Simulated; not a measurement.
# Neighbours in K₂S₂O₇, shell by shell

K₂S₂O₇, monoclinic, space group C2/c (No. 15), with a = 11.971 Å, b = 7.099 Å, c = 7.097 Å and β = 94.0°. The picture shows the structure after relaxing cell and atoms with LDA.

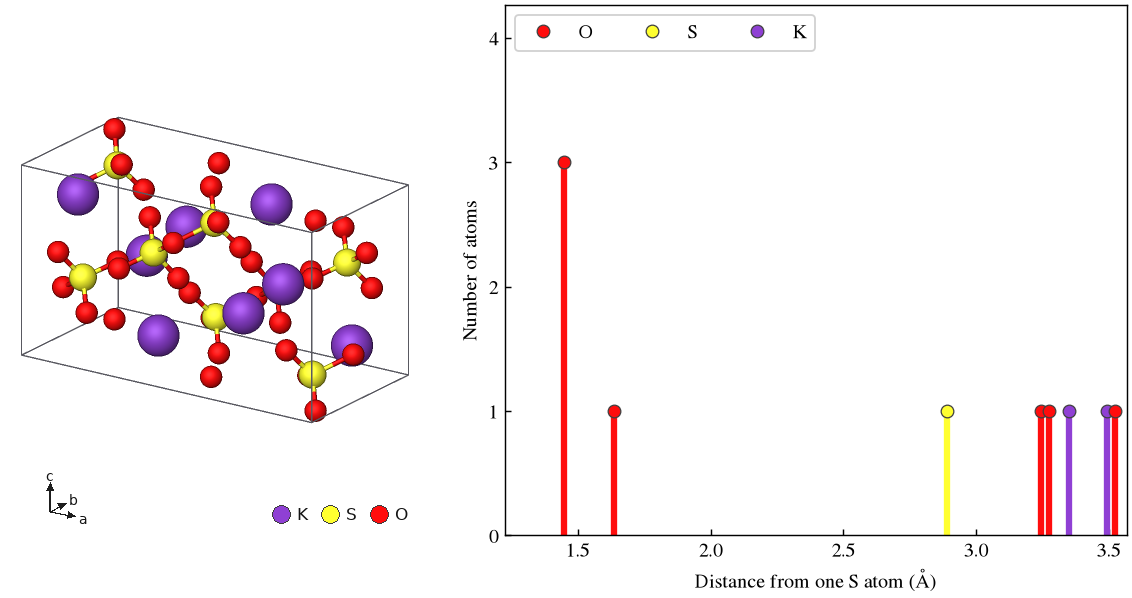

Counting outward from one S, the atoms come in shells: 3 O at 1.45 Å, 1 O at 1.64 Å, 1 S at 2.89 Å and 1 O at 3.25 Å. These are the distances at which a pair distribution function of the crystal peaks. The nearest other S atoms lie 2.89 Å away, 2.00 times as far as the first shell.

```
distance (Å)  element  atoms
       1.448        O      3
       1.638        O      1
       2.889        S      1
       3.245        O      1
       3.274        O      1
       3.351        K      1
       3.492        K      1
       3.523        O      1
```

Cost of the run (cell relaxation, LDA, K2S2O7, 22 atoms, k-mesh 3×3×3, cutoff 420 eV): 83 s of wall time on 4 threads of Arm Neoverse V1, shared host.
